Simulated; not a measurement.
# C₂H₇AlTe: one molecule under many settings, part 2 of 2

Gaussian basis; the settings change from run to run.

**8. SPW92/def2-mTZVPP**

This run has unrestricted orbitals, coordinates scaled by 1.05.

Contents of in.yaml:

```yaml
crystal:
  periodic: [false, false, false]
  atoms:
    - {symbol: Al, position_ang: [-1.072963, 1.961027, -0.046760]}
    - {symbol: C, position_ang: [-0.178235, 0.262768, 0.712289]}
    - {symbol: C, position_ang: [0.420323, -0.722604, -0.384425]}
    - {symbol: Te, position_ang: [1.368434, -2.538801, 0.607399]}
    - {symbol: H, position_ang: [-1.124578, 2.209913, -1.695915]}
    - {symbol: H, position_ang: [-1.739850, 3.075307, 0.999864]}
    - {symbol: H, position_ang: [-0.959680, -0.275130, 1.368695]}
    - {symbol: H, position_ang: [0.639270, 0.604267, 1.451156]}
    - {symbol: H, position_ang: [-0.384288, -1.119922, -1.093813]}
    - {symbol: H, position_ang: [1.239472, -0.226670, -1.010156]}
    - {symbol: H, position_ang: [1.860661, -3.289900, -0.886706]}
basis:
  gaussian: {orbitals: def2-mTZVPP}
magnetization: {spin_polarized: true, initial_magnetization: 0}
hamiltonian: {xc: {name: SPW92}}
output: {forces: true}
```

The run is started by

```bash
dft run in.yaml --threads 4 --pin off --events-out ev --progress --plain --max-ram 10444MiB
```

Standard output:

```text
Functional definition: SPW92
  name "SPW92"
  cite "Dirac, Proc. Camb. Phil. Soc. 26, 376 (1930) doi:10.1017/S0305004100016108"
  cite "Slater, Phys. Rev. 81, 385 (1951) doi:10.1103/PhysRev.81.385"
  cite "Perdew & Wang, Phys. Rev. B 45, 13244 (1992) doi:10.1103/PhysRevB.45.13244"
  exchange = slater_x
  correlation = pw_c
1365 factors; their error is unknown
mean field evaluation 1: about -16003.8806 eV, gradient 5.2e1 eV
mean field evaluation 2: about -15900.5198 eV, gradient 1.1e2 eV
mean field evaluation 4: about -16016.8652 eV, gradient 1.0e1 eV
mean field evaluation 8: about -16017.4276 eV, gradient 1.1e-1 eV
mean field evaluation 16: about -16017.2793 eV, gradient 2.2e-3 eV
mean field -16017.27926456 eV, -588.6241560707 hartree, gradient 1.4e-5 eV, S^2 0.000000; 0 other end points of the search recorded, 0 dependent functions left out
the calculation of the forces begins
reference -16017.27931706 eV, -588.6241580002 hartree; 28, 28 occupied and 103, 103 virtual orbitals, 1365 factors
Total energy: -16017.27931706 eV, -588.6241580002 hartree
Atom 0 at    -1.072963     1.961027    -0.046760 Å, force     0.215185    -0.399193     0.081129 eV/Å
Atom 1 at    -0.178235     0.262768     0.712289 Å, force     0.328412    -0.575967    -0.221194 eV/Å
Atom 2 at     0.420323    -0.722604    -0.384425 Å, force    -0.412603     0.734773     0.164918 eV/Å
Atom 3 at     1.368434    -2.538801     0.607399 Å, force    -0.196827     0.470012    -1.177316 eV/Å
Atom 4 at    -1.124578     2.209913    -1.695915 Å, force     0.031641    -0.130580     0.777793 eV/Å
Atom 5 at    -1.739850     3.075307     0.999864 Å, force     0.323865    -0.544097    -0.476323 eV/Å
Atom 6 at    -0.959680    -0.275130     1.368695 Å, force     0.849348     0.535612    -0.751243 eV/Å
Atom 7 at     0.639270     0.604267     1.451156 Å, force    -0.844158    -0.395875    -0.838450 eV/Å
Atom 8 at    -0.384288    -1.119922    -1.093813 Å, force     0.868273     0.404829     0.867632 eV/Å
Atom 9 at     1.239472    -0.226670    -1.010156 Å, force    -0.871832    -0.552444     0.777983 eV/Å
Atom 10 at     1.860661    -3.289900    -0.886706 Å, force    -0.291304     0.452929     0.795070 eV/Å
Dipole moment:    -0.127567     0.239683    -0.082184 e Å
```

It took 1.1 s on 4 threads of Arm Neoverse V2, shared host.

Largest force 1.293 eV/Å, dipole 1.36 D, ⟨S²⟩ 0.000.

**9. RPBE/def2-TZVP**

This run has unrestricted orbitals.

Contents of in.yaml:

```yaml
crystal:
  periodic: [false, false, false]
  atoms:
    - {symbol: Al, position_ang: [-1.021869, 1.867645, -0.044534]}
    - {symbol: C, position_ang: [-0.169747, 0.250255, 0.678371]}
    - {symbol: C, position_ang: [0.400307, -0.688194, -0.366119]}
    - {symbol: Te, position_ang: [1.303270, -2.417905, 0.578476]}
    - {symbol: H, position_ang: [-1.071027, 2.104679, -1.615157]}
    - {symbol: H, position_ang: [-1.657000, 2.928863, 0.952252]}
    - {symbol: H, position_ang: [-0.913981, -0.262028, 1.303519]}
    - {symbol: H, position_ang: [0.608828, 0.575493, 1.382054]}
    - {symbol: H, position_ang: [-0.365988, -1.066592, -1.041727]}
    - {symbol: H, position_ang: [1.180449, -0.215876, -0.962053]}
    - {symbol: H, position_ang: [1.772058, -3.133238, -0.844482]}
basis:
  gaussian: {orbitals: def2-TZVP}
magnetization: {spin_polarized: true, initial_magnetization: 0}
hamiltonian: {xc: {name: RPBE}}
```

Same command.

Standard output:

```text
Functional definition: RPBE
  name "RPBE"
  cite "Hammer, Hansen & Nørskov, Phys. Rev. B 59, 7413 (1999) doi:10.1103/PhysRevB.59.7413"
  cite "Perdew, Burke & Ernzerhof, Phys. Rev. Lett. 77, 3865 (1996) doi:10.1103/PhysRevLett.77.3865"
  parameter kappa = 0.804
  parameter beta = 0.06672455060314922
  exchange = rpbe_x(kappa = kappa, mu = beta*pi^2/3)
  correlation = pbe_c(beta = beta)
1313 factors; their error is unknown
mean field evaluation 1: about -16065.3348 eV, gradient 5.4e1 eV
mean field evaluation 2: about -15963.0324 eV, gradient 1.2e2 eV
mean field evaluation 4: about -16079.5074 eV, gradient 1.2e1 eV
mean field evaluation 8: about -16080.0454 eV, gradient 1.4e-1 eV
mean field evaluation 16: about -16079.9001 eV, gradient 4.7e-3 eV
mean field -16079.90011031 eV, -590.9254297062 hartree, gradient 2.8e-5 eV, S^2 0.000000; 0 other end points of the search recorded, 0 dependent functions left out
reference -16079.90016443 eV, -590.9254316952 hartree; 28, 28 occupied and 163, 163 virtual orbitals, 1313 factors
Total energy: -16079.90016443 eV, -590.9254316952 hartree
```

Wall time 2.6 s (4 threads of Arm Neoverse V2, shared host); peak memory 0.28 GiB.

⟨S²⟩ 0.000.

**10. HSE06/def2-mTZVPP**

This run has a grid of angular degree 23.

Edit in.yaml of step 9 so:

```diff
@@ -15,4 +15,3 @@
 basis:
-  gaussian: {orbitals: def2-TZVP}
-magnetization: {spin_polarized: true, initial_magnetization: 0}
-hamiltonian: {xc: {name: RPBE}}
+  gaussian: {orbitals: def2-mTZVPP, final_grid: {core_spheres: 8, valence_spheres: 7, degree: 23}}
+hamiltonian: {xc: {name: HSE06}}
```

The command is unchanged.

Standard output:

```text
Functional definition: HSE06
  name "HSE06"
  cite "Heyd, Scuseria & Ernzerhof, J. Chem. Phys. 118, 8207 (2003) doi:10.1063/1.1564060"
  cite "Krukau, Vydrov, Izmaylov & Scuseria, J. Chem. Phys. 125, 224106 (2006) doi:10.1063/1.2404663"
  cite "Heyd & Scuseria, J. Chem. Phys. 120, 7274 (2004) doi:10.1063/1.1668634"
  cite "Ernzerhof & Perdew, J. Chem. Phys. 109, 3313 (1998) doi:10.1063/1.476928"
  cite "Perdew, Burke & Ernzerhof, Phys. Rev. Lett. 77, 3865 (1996) doi:10.1103/PhysRevLett.77.3865"
  parent pbe
  parameter a = 0.25
  parameter omega = 0.11/bohr
  # The whole range is PBE's own exchange, as in plane waves. The composition of these papers is wPBEh.
  exchange = pbe_x - a*pbe_x_sr(omega) + a*exact_x_sr(omega)
  correlation = pbe_c
1474 factors; their error is unknown
104 factors; integrals over basis functions are off by at most 6.6e-7 eV
mean field evaluation 1: about -16063.3406 eV, gradient 6.0e1 eV
mean field evaluation 2: about -16047.3227 eV, gradient 9.2e1 eV
mean field evaluation 4: about -16072.0371 eV, gradient 5.0e0 eV
mean field evaluation 8: about -16072.1106 eV, gradient 5.0e-2 eV
mean field evaluation 16: about -16072.3010 eV, gradient 1.9e-5 eV
mean field -16072.30097534 eV, -590.6461666469 hartree, gradient 1.9e-5 eV, S^2 0.000000; 0 other end points of the search recorded, 0 dependent functions left out
reference -16072.30102988 eV, -590.6461686511 hartree; 28, 28 occupied and 103, 103 virtual orbitals, 1474 factors
Total energy: -16072.30102988 eV, -590.6461686511 hartree
```

It took 0.9 s on 4 threads of Arm Neoverse V2, shared host; peak memory 0.26 GiB.

**11. All runs side by side**

```
               level  charge  multiplicity  geometry  functions  energy (eV)   time
     B97/def2-mTZVPP       0             1   relaxed        131   -16077.640   11 s
   B97M-V/def2-mTZVP       0             1   relaxed        117   -16076.419  4.9 s
revPBE0/x2c-TZVPPall       0             1    shaken        262  -193663.467  3.5 s
   PBE0/ANO-RCC-VTZP       0             1   relaxed        260  -182876.738   18 s
  r2SCAN0/def2-TZVPD       0             1    shaken        239   -16089.764  4.2 s
r2SCAN0/x2c-TZVPPall       1             2   relaxed        262  -193654.244   22 s
   SPW92/def2-mTZVPP       0             1    scaled        131   -16017.279  1.1 s
      RPBE/def2-TZVP       0             1   relaxed        191   -16079.900  2.6 s
   HSE06/def2-mTZVPP       0             1   relaxed        131   -16072.301  0.9 s
```

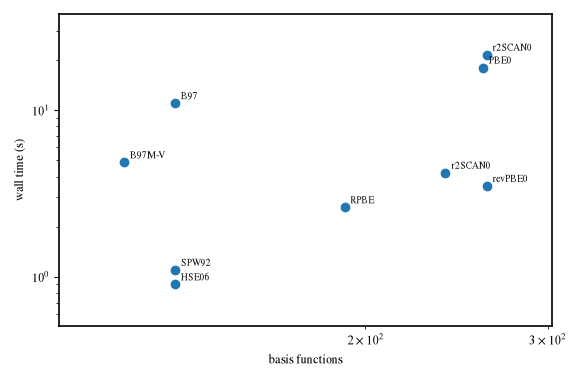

Wall time against the number of basis functions (shared host).

**12. What came out**

This closing draws on all 2 parts.

| quantity | value |
| --- | --- |
| runs | 9 |
| quickest | HSE06/def2-mTZVPP, 0.9 s |
| slowest | r2SCAN0/x2c-TZVPPall, 22 s |
| spread of total energies, same state and geometry | 166804.4 eV |

In words: r2SCAN0/x2c-TZVPPall took 24 times as long as HSE06/def2-mTZVPP. The jobs differ in tasks and options as well as level. Total energies at one charge and spin differ by 166804 eV between levels, so only differences within one level mean anything. At the PBE0-D4/def2-TZVP geometry and in the same state, runs without warnings or point charges leave forces up to 0.38 eV/Å (B97M-V/def2-mTZVP), against 3.0 eV/Å where the atoms were moved.
